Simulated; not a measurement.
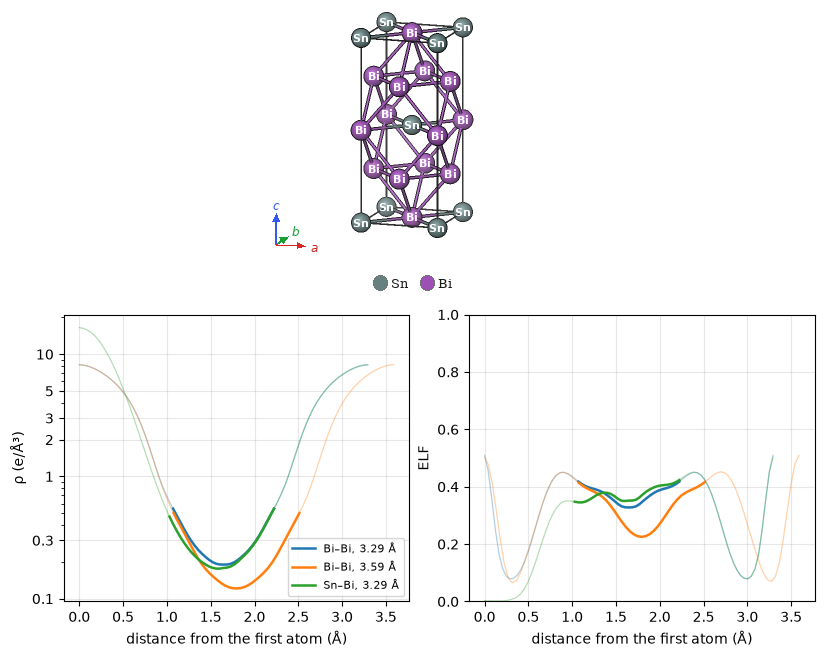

Figure 1: SnBi₃. Valence electron density and ELF along straight lines between neighbouring atoms. Thin, pale parts lie inside the atomic spheres. The structure is drawn too.

Space group I4/mmm; a structure from a database of computed crystals, not necessarily the ambient phase; computed without spin polarisation.

All numbers below come from DFT PBEsol, scalar-relativistic, plane waves, PAW.

Core electrons are frozen (PAW), and the valence fields are smoothed inside the atomic spheres.

Compare the contacts.

Answer. Bi–Bi (3.29 Å): ρ is about 0.19 e/Å³ halfway; the ELF is about 0.35 at the midpoint.
Bi–Bi (3.59 Å): the density is about 0.12 e/Å³ at the midpoint; the ELF is about 0.25 at the midpoint; no localised pair shows between them.
Sn–Bi (3.29 Å): ρ is about 0.18 e/Å³ halfway; the ELF is about 0.35 at the midpoint.

Time and hardware: the PBEsol single point behind this (4 atoms in its input) took 14 s of wall time on 2 threads of Arm Neoverse V2, with a peak memory of 0.63 GiB. The host was shared with other jobs. The program was a development build.
